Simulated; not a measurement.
**BH (singlet): one geometry, many settings at distance B1–H2 = 2.338 Å**

What do other methods and options give for BH (singlet) at this geometry, and how long do they take?

Method: the settings change from run to run; program: unnamed code, Gaussian basis.

14 further runs of the same task are left out: 9 that didn't finish, 5 set aside as unsound or not needed.

## Step 1: The system

The geometry derives from a PBE0/def2-TZVP stationary point (not a proven minimum). One bond is set to the value named and the two fragments are kept rigid.

2 atoms, charge 0, spin multiplicity 1.

Atoms are counted from 1 here; the program's logs count them from 0.

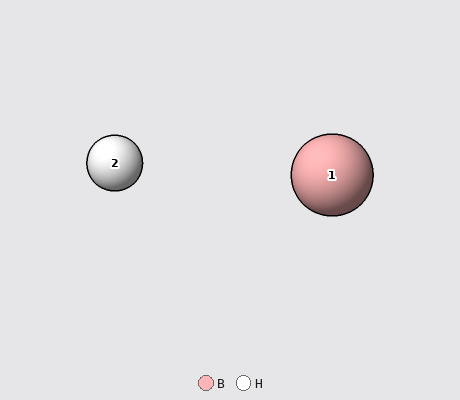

The structure; boron pink, hydrogen white; atoms are numbered from 1 in the order of the file.

## Step 2: BCCD on UHF/def2-SVPD

The input, in.yaml:

```yaml
crystal:
  periodic: [false, false, false]
  atoms:
    - {symbol: B, position_ang: [0.000000, 0.000000, 0.000000]}
    - {symbol: H, position_ang: [0.000000, 0.000000, 2.338000]}
basis:
  gaussian: {orbitals: def2-SVPD}
magnetization: {spin_polarized: true, initial_magnetization: 0}
correlation: {method: bccd, electrons: outside_noble_gas}
scf: {omitted_lower_state_checks: [cluster_reference]}
```

Command:

```console
$ dft run in.yaml --threads 1 --pin off --events-out ev --progress --plain --max-ram 2393MiB
```

Output:

```text
Functional definition: HF
  name "HF"
  cite "Fock, Z. Phys. 61, 126 (1930) doi:10.1007/BF01340294"
  parent pbe
  exchange = exact_x
  correlation = 0
these checks for a lower state are left out or cut short: cluster_reference
278 factors; integrals over basis functions are off by at most 5.6e-4 eV
mean field evaluation 1: about -678.0782 eV, gradient 8.4e0 eV
mean field evaluation 2: about -678.0783 eV, gradient 8.4e0 eV
mean field evaluation 4: about -679.6301 eV, gradient 8.3e-1 eV
mean field evaluation 8: about -679.6446 eV, gradient 2.8e-4 eV
mean field evaluation 16: about -680.5099 eV, gradient 5.5e-2 eV
mean field evaluation 32: about -680.4266 eV, gradient 1.8e0 eV
mean field evaluation 64: about -680.3748 eV, gradient 1.4e0 eV
mean field evaluation 96: about -680.5064 eV, gradient 1.4e-1 eV
mean field -680.50958162 eV, -25.0082658585 hartree, gradient 2.4e-6 eV, S^2 0.771232; 13 other end points of the search recorded, 0 dependent functions left out
1 core orbitals not correlated: weight in the atoms' cores, before any rotation towards them, 1.000 or more for the frozen orbitals, at most 0.000 for the correlated occupied ones
reference -680.50958162 eV, -25.0082658585 hartree; 2, 2 occupied and 25, 25 virtual orbitals, 278 factors
second order -1.17619428 eV of doubles, -0.00000000 eV of singles
cycle   1  -1.57388998 eV  change   -4.0e-1 eV  update   7.3e-2
cycle   2  -1.89013734 eV  change   -3.2e-1 eV  update   4.6e-2
cycle   3  -1.96545154 eV  change   -7.5e-2 eV  update   3.1e-2
cycle   4  -2.15201598 eV  change   -1.9e-1 eV  update   2.7e-2
cycle   5  -2.19220497 eV  change   -4.0e-2 eV  update   2.6e-2
cycle   6  -2.16950936 eV  change    2.3e-2 eV  update   2.6e-2
cycle   7  -2.95585397 eV  change   -7.9e-1 eV  update   1.7e-2
cycle   8  -2.16642404 eV  change    7.9e-1 eV  update   6.4e-2
cycle   9  -2.19359803 eV  change   -2.7e-2 eV  update   1.5e-2
cycle  10  -2.24114387 eV  change   -4.8e-2 eV  update   1.3e-2
cycle  11  -2.16923868 eV  change    7.2e-2 eV  update   1.6e-2
cycle  12  -2.27001330 eV  change   -1.0e-1 eV  update   1.2e-2
cycle  13  -2.39083325 eV  change   -1.2e-1 eV  update   3.6e-3
cycle  14  -2.28123298 eV  change    1.1e-1 eV  update   7.2e-3
cycle  15  -2.29680658 eV  change   -1.6e-2 eV  update   2.6e-3
cycle  16  -2.29477472 eV  change    2.0e-3 eV  update   1.2e-3
cycle  17  -2.29371311 eV  change    1.1e-3 eV  update   6.9e-4
cycle  18  -2.29488011 eV  change   -1.2e-3 eV  update   2.9e-4
cycle  19  -2.29354270 eV  change    1.3e-3 eV  update   2.1e-4
cycle  20  -2.29242505 eV  change    1.1e-3 eV  update   1.0e-4
cycle  21  -2.29202171 eV  change    4.0e-4 eV  update   3.2e-5
cycle  22  -2.29209912 eV  change   -7.7e-5 eV  update   2.4e-5
cycle  23  -2.29210061 eV  change   -1.5e-6 eV  update   6.1e-6
cycle  24  -2.29208962 eV  change    1.1e-5 eV  update   2.0e-6
cycle  25  -2.29208948 eV  change    1.4e-7 eV  update   9.2e-7
Total energy: -682.80167110 eV, -25.0924985933 hartree
Checks for a lower state left out: cluster_reference
```

It took 0.57 s on 1 thread of Arm Neoverse V2, shared host.

From the report: ⟨S²⟩ of the determinant 0.771 (pure singlet: 0.00); correlation -2.2921 eV; largest double amplitude 0.25. The determinant is far from a pure spin state, so its energy mixes those of several spin states (harmless only where they are near-degenerate, as at dissociation).

## Step 3: CISDT/def2-SVP

The input, in.yaml:

```yaml
crystal:
  periodic: [false, false, false]
  atoms:
    - {symbol: B, position_ang: [0.000000, 0.000000, 0.000000]}
    - {symbol: H, position_ang: [0.000000, 0.000000, 2.338000]}
basis:
  gaussian: {orbitals: def2-SVP}
correlation: {active_space: {ras: {orbitals: [2, 0, 16], electrons: 4, max_holes: 3, max_particles: 3}, fixed_orbitals: true}}
scf: {lower_state_search: off}
output: {forces: true}
```

Same command.

Output:

```text
Functional definition: HF
  name "HF"
  cite "Fock, Z. Phys. 61, 126 (1930) doi:10.1007/BF01340294"
  parent pbe
  exchange = exact_x
  correlation = 0
these checks for a lower state are left out or cut short: starts, cluster_reference, orbital_swaps, neighbouring_geometries, increment
195 factors; integrals over basis functions are off by at most 8.9e-4 eV
mean field evaluation 1: about -678.0628 eV, gradient 1.2e1 eV
mean field evaluation 2: about -678.0634 eV, gradient 1.2e1 eV
mean field evaluation 4: about -679.6032 eV, gradient 1.1e0 eV
mean field evaluation 8: about -679.6120 eV, gradient 4.2e-4 eV
mean field -679.61198944 eV, -24.9752799545 hartree, gradient 6.3e-6 eV, S^2 0.000000; 0 other end points of the search recorded, 0 dependent functions left out
reference -679.61198944 eV, -24.9752799545 hartree; 3, 3 occupied and 16, 16 virtual orbitals, 195 factors
state -682.62372987 eV, -25.0859593738 hartree
the calculation of the forces begins
Total energy: -682.62372987 eV, -25.0859593738 hartree
Atom 0 at     0.000000     0.000000     0.000000 Å, force     0.000000     0.000000     1.942188 eV/Å
Atom 1 at     0.000000     0.000000     2.338000 Å, force    -0.000000    -0.000000    -1.942188 eV/Å
Dipole moment:    -0.000000     0.000000    -0.254343 e Å
Checks for a lower state left out: starts, cluster_reference, orbital_swaps, neighbouring_geometries, increment
```

It took 0.57 s on 1 thread of Arm Neoverse V2, shared host.

From the report: 2,463 determinants.

## Step 4: CISD/pcseg-2

The input, in.yaml:

```yaml
crystal:
  periodic: [false, false, false]
  atoms:
    - {symbol: B, position_ang: [0.000000, 0.000000, 0.000000]}
    - {symbol: H, position_ang: [0.000000, 0.000000, 2.338000]}
basis:
  gaussian: {orbitals: pcseg-2}
correlation: {active_space: {ras: {orbitals: [3, 0, 41], electrons: 6, max_holes: 2, max_particles: 2}, fixed_orbitals: true}}
accuracy: high
```

The command is unchanged.

Output:

```text
Functional definition: HF
  name "HF"
  cite "Fock, Z. Phys. 61, 126 (1930) doi:10.1007/BF01340294"
  parent pbe
  exchange = exact_x
  correlation = 0
540 factors; integrals over basis functions are off by at most 3.0e-9 eV
mean field evaluation 1: about -679.1266 eV, gradient 1.1e1 eV
mean field evaluation 2: about -679.1271 eV, gradient 1.1e1 eV
mean field evaluation 4: about -680.4849 eV, gradient 1.2e0 eV
mean field evaluation 8: about -680.4986 eV, gradient 2.0e-3 eV
mean field -680.49857917 eV, -25.0078615260 hartree, gradient 2.7e-8 eV, S^2 0.000000; 0 other end points of the search recorded, 0 dependent functions left out
reference -680.49857917 eV, -25.0078615260 hartree; 3, 3 occupied and 41, 41 virtual orbitals, 540 factors
state -683.59234623 eV, -25.1215553684 hartree
Total energy: -683.59234623 eV, -25.1215553684 hartree
```

Run time: 0.84 s. Hardware: 1 thread of Arm Neoverse V2, shared host.

From the report: 6,040 determinants.

## Step 5: BCCD on UHF/x2c-TZVPPall

The input, in.yaml:

```yaml
crystal:
  periodic: [false, false, false]
  atoms:
    - {symbol: B, position_ang: [0.000000, 0.000000, 0.000000]}
    - {symbol: H, position_ang: [0.000000, 0.000000, 2.338000]}
basis:
  gaussian: {orbitals: x2c-TZVPPall}
magnetization: {spin_polarized: true, initial_magnetization: 0}
hamiltonian: {pseudopotentials: {relativity: none}}
correlation: {method: bccd, electrons: valence}
accuracy: high
```

Launched as before.

Output:

```text
Functional definition: HF
  name "HF"
  cite "Fock, Z. Phys. 61, 126 (1930) doi:10.1007/BF01340294"
  parent pbe
  exchange = exact_x
  correlation = 0
567 factors; integrals over basis functions are off by at most 3.1e-9 eV
mean field evaluation 1: about -679.1502 eV, gradient 8.1e0 eV
mean field evaluation 2: about -679.1504 eV, gradient 8.1e0 eV
mean field evaluation 4: about -680.5414 eV, gradient 9.0e-1 eV
mean field evaluation 8: about -680.5555 eV, gradient 7.7e-4 eV
mean field evaluation 16: about -680.5786 eV, gradient 4.6e-1 eV
mean field evaluation 32: about -681.3584 eV, gradient 3.4e-1 eV
mean field evaluation 64: about -680.5555 eV, gradient 2.1e-6 eV
mean field evaluation 96: about -681.0912 eV, gradient 2.3e-3 eV
mean field evaluation 128: about -681.1139 eV, gradient 1.6e0 eV
mean field evaluation 160: about -681.0912 eV, gradient 1.8e-6 eV
mean field evaluation 192: about -681.0912 eV, gradient 3.5e-4 eV
mean field evaluation 224: about -681.0912 eV, gradient 2.1e-2 eV
mean field evaluation 256: about -681.0853 eV, gradient 2.0e-1 eV
mean field evaluation 288: about -681.0912 eV, gradient 1.8e-3 eV
mean field evaluation 320: about -681.0433 eV, gradient 1.4e0 eV
mean field evaluation 352: about -677.8580 eV, gradient 4.9e0 eV
mean field evaluation 384: about -681.0912 eV, gradient 2.2e-3 eV
mean field -681.36982878 eV, -25.0398793586 hartree, gradient 7.8e-8 eV, S^2 0.764216; 15 other end points of the search recorded, 0 dependent functions left out
determinant -681.36982878 eV, -25.0398793586 hartree, with singles and doubles -683.76469349 eV, -25.1278890132 hartree
determinant -681.09119103 eV, -25.0296396100 hartree, with singles and doubles -682.92038743 eV, -25.0968613381 hartree
1 core orbitals not correlated: weight in the atoms' cores, before any rotation towards them, 1.000 or more for the frozen orbitals, at most 0.000 for the correlated occupied ones
reference -681.36982878 eV, -25.0398793586 hartree; 2, 2 occupied and 42, 42 virtual orbitals, 567 factors
second order -1.37907187 eV of doubles, -0.00000000 eV of singles
cycle   1  -2.53079757 eV  change   -2.9e-1 eV  update   7.8e-2
cycle   2  -2.48269683 eV  change    4.8e-2 eV  update   4.0e-2
cycle   3  -2.43364264 eV  change    4.9e-2 eV  update   2.5e-2
cycle   4  -2.42549623 eV  change    8.1e-3 eV  update   1.5e-2
cycle   5  -2.43428083 eV  change   -8.8e-3 eV  update   9.7e-3
cycle   6  -2.44625674 eV  change   -1.2e-2 eV  update   6.6e-3
cycle   7  -2.46029930 eV  change   -1.4e-2 eV  update   5.3e-3
cycle   8  -2.46462637 eV  change   -4.3e-3 eV  update   3.8e-3
cycle   9  -2.46294961 eV  change    1.7e-3 eV  update   2.0e-3
cycle  10  -2.45762325 eV  change    5.3e-3 eV  update   7.2e-4
cycle  11  -2.45906310 eV  change   -1.4e-3 eV  update   2.1e-4
cycle  12  -2.45710119 eV  change    2.0e-3 eV  update   1.7e-4
cycle  13  -2.45702551 eV  change    7.6e-5 eV  update   5.9e-5
cycle  14  -2.45696859 eV  change    5.7e-5 eV  update   1.8e-5
cycle  15  -2.45702354 eV  change   -5.5e-5 eV  update   9.1e-6
cycle  16  -2.45703968 eV  change   -1.6e-5 eV  update   4.7e-6
cycle  17  -2.45703897 eV  change    7.0e-7 eV  update   2.3e-6
cycle  18  -2.45704135 eV  change   -2.4e-6 eV  update   9.5e-7
cycle  19  -2.45704174 eV  change   -3.9e-7 eV  update   2.5e-7
cycle  20  -2.45704112 eV  change    6.2e-7 eV  update   1.2e-7
cycle  21  -2.45704139 eV  change   -2.7e-7 eV  update   5.9e-8
cycle  22  -2.45704177 eV  change   -3.8e-7 eV  update   1.7e-7
cycle  23  -2.45704136 eV  change    4.1e-7 eV  update   9.8e-8
cycle  24  -2.45704116 eV  change    2.0e-7 eV  update   3.8e-8
cycle  25  -2.45704114 eV  change    2.5e-8 eV  update   1.3e-8
cycle  26  -2.45704113 eV  change    5.8e-9 eV  update   4.4e-9
cycle  27  -2.45704113 eV  change   3.6e-10 eV  update   1.4e-9
cycle  28  -2.45704113 eV  change  -3.3e-10 eV  update  8.1e-10
cycle  29  -2.45704113 eV  change  -6.5e-11 eV  update  5.6e-10
cycle  30  -2.45704113 eV  change   5.1e-10 eV  update  4.9e-10
cycle  31  -2.45704113 eV  change   9.5e-10 eV  update  3.8e-10
cycle  32  -2.45704113 eV  change   7.1e-10 eV  update  2.1e-10
cycle  33  -2.45704113 eV  change   1.6e-10 eV  update  7.8e-11
WARN: the results are in doubt because the basis set is contracted for relativity, which is off
Total energy: -683.82686991 eV, -25.1301739546 hartree
In doubt: the basis set is contracted for relativity, which is off
```

Wall time 2.1 s (1 thread of Arm Neoverse V2, shared host).

From the report: ⟨S²⟩ of the determinant 0.764 (pure singlet: 0.00); correlation -2.4570 eV; largest double amplitude 0.28. The determinant is far from a pure spin state, so its energy mixes those of several spin states (harmless only where they are near-degenerate, as at dissociation). Mind the lines of doubt at the end of the log.

## Step 6: CCSDT(Q)/B on UHF/cc-pVTZ

The input, in.yaml:

```yaml
crystal:
  periodic: [false, false, false]
  atoms:
    - {symbol: B, position_ang: [0.000000, 0.000000, 0.000000]}
    - {symbol: H, position_ang: [0.000000, 0.000000, 2.338000]}
basis:
  gaussian: {orbitals: cc-pVTZ, fitting: {mean_field: def2-universal-jkfit}}
magnetization: {spin_polarized: true, initial_magnetization: 0}
correlation: {method: ccsdt_q_b, electrons: outside_noble_gas}
```

Launched as before.

Output:

```text
Functional definition: HF
  name "HF"
  cite "Fock, Z. Phys. 61, 126 (1930) doi:10.1007/BF01340294"
  parent pbe
  exchange = exact_x
  correlation = 0
93 factors; integrals over basis functions are off by at most 1.5e0 eV
mean field evaluation 1: about -679.1102 eV, gradient 8.3e0 eV
mean field evaluation 2: about -680.4716 eV, gradient 2.8e0 eV
mean field evaluation 4: about -680.5566 eV, gradient 1.3e-1 eV
mean field evaluation 8: about -680.8001 eV, gradient 1.6e0 eV
mean field evaluation 16: about -681.3717 eV, gradient 2.4e-6 eV
mean field evaluation 32: about -681.3717 eV, gradient 1.5e-3 eV
mean field evaluation 64: about -681.0589 eV, gradient 8.0e-1 eV
mean field evaluation 96: about -680.5785 eV, gradient 7.7e0 eV
mean field evaluation 128: about -677.0793 eV, gradient 6.6e0 eV
mean field evaluation 160: about -681.1936 eV, gradient 2.9e0 eV
mean field evaluation 192: about -681.0860 eV, gradient 2.0e-1 eV
mean field evaluation 224: about -680.5663 eV, gradient 4.2e-1 eV
mean field evaluation 256: about -681.0919 eV, gradient 2.0e-3 eV
mean field evaluation 288: about -680.9820 eV, gradient 9.9e-1 eV
mean field evaluation 320: about -673.5349 eV, gradient 4.3e-1 eV
mean field -681.37173231 eV, -25.0399493119 hartree, gradient 2.1e-6 eV, S^2 0.763641; 17 other end points of the search recorded, 0 dependent functions left out
determinant -681.37173231 eV, -25.0399493119 hartree, with singles and doubles -683.77288218 eV, -25.1281899423 hartree
determinant -681.09186438 eV, -25.0296643554 hartree, with singles and doubles -682.93493576 eV, -25.0973959793 hartree
determinant -680.55693542 eV, -25.0100060787 hartree, with singles and doubles -683.93825030 eV, -25.1342671083 hartree
1 core orbitals not correlated: weight in the atoms' cores, before any rotation towards them, 1.000 or more for the frozen orbitals, at most 0.000 for the correlated occupied ones
reference -681.37173231 eV, -25.0399493119 hartree; 2, 2 occupied and 41, 41 virtual orbitals, 93 factors
second order -1.39141038 eV of doubles, -0.00000000 eV of singles
cycle   1  -1.76362475 eV  change   -3.7e-1 eV  update   7.3e-2
cycle   2  -2.11842864 eV  change   -3.5e-1 eV  update   4.7e-2
cycle   3  -2.17446937 eV  change   -5.6e-2 eV  update   3.1e-2
cycle   4  -2.27600493 eV  change   -1.0e-1 eV  update   2.7e-2
cycle   5  -2.48218902 eV  change   -2.1e-1 eV  update   2.3e-2
cycle   6  -2.52630203 eV  change   -4.4e-2 eV  update   1.5e-2
cycle   7  -2.61192937 eV  change   -8.6e-2 eV  update   8.9e-3
cycle   8  -2.63305841 eV  change   -2.1e-2 eV  update   3.8e-3
cycle   9  -2.62803714 eV  change    5.0e-3 eV  update   1.6e-3
cycle  10  -2.63693078 eV  change   -8.9e-3 eV  update   1.1e-3
cycle  11  -2.63361892 eV  change    3.3e-3 eV  update   5.9e-4
cycle  12  -2.63560691 eV  change   -2.0e-3 eV  update   3.5e-4
cycle  13  -2.63510606 eV  change    5.0e-4 eV  update   1.4e-4
cycle  14  -2.63496910 eV  change    1.4e-4 eV  update   4.2e-5
cycle  15  -2.63495667 eV  change    1.2e-5 eV  update   1.5e-5
cycle  16  -2.63494644 eV  change    1.0e-5 eV  update   6.0e-6
cycle  17  -2.63493691 eV  change    9.5e-6 eV  update   2.8e-6
cycle  18  -2.63493519 eV  change    1.7e-6 eV  update   1.2e-6
cycle  19  -2.63493638 eV  change   -1.2e-6 eV  update   6.2e-7
cycle  20  -2.63493625 eV  change    1.2e-7 eV  update   3.0e-7
perturbative correction -0.00840785 eV, -0.0003089829 hartree
Total energy: -684.01507641 eV, -25.1370904160 hartree
```

Wall time 5.5 s (1 thread of Arm Neoverse V2, shared host).

From the report: ⟨S²⟩ of the determinant 0.764 (pure singlet: 0.00); correlation -2.6433 eV; T1 0.167; largest double amplitude 0.34. The determinant is far from a pure spin state, so its energy mixes those of several spin states (harmless only where they are near-degenerate, as at dissociation).

## Step 7: All runs side by side

 † marks a result that the program doubts.

| level | correlated | functions | energy (eV) | time |
| --- | --- | --- | --- | --- |
| BCCD on UHF/def2-SVPD | outside noble gas | 28 | -682.8017 | 0.57 s |
| CISDT/def2-SVP | outside noble gas | 19 | -682.6237 | 0.57 s |
| CISD/pcseg-2 | all | 44 | -683.5923 | 0.84 s |
| BCCD on UHF/x2c-TZVPPall † | valence | 45 | -683.8269 | 2.1 s |
| CCSDT(Q)/B on UHF/cc-pVTZ | outside noble gas | 44 | -684.0151 | 5.5 s |

## Step 8: Outcome

| quantity | value |
| --- | --- |
| runs | 5 |
| quickest | BCCD on UHF/def2-SVPD, 0.57 s |
| slowest | CCSDT(Q)/B on UHF/cc-pVTZ, 5.5 s |

What this shows: Total energies in different bases, with other cores or another treatment of relativity can't be set against each other. CCSDT(Q)/B on UHF/cc-pVTZ took 10 times as long as BCCD on UHF/def2-SVPD; the jobs differ in more than the method.
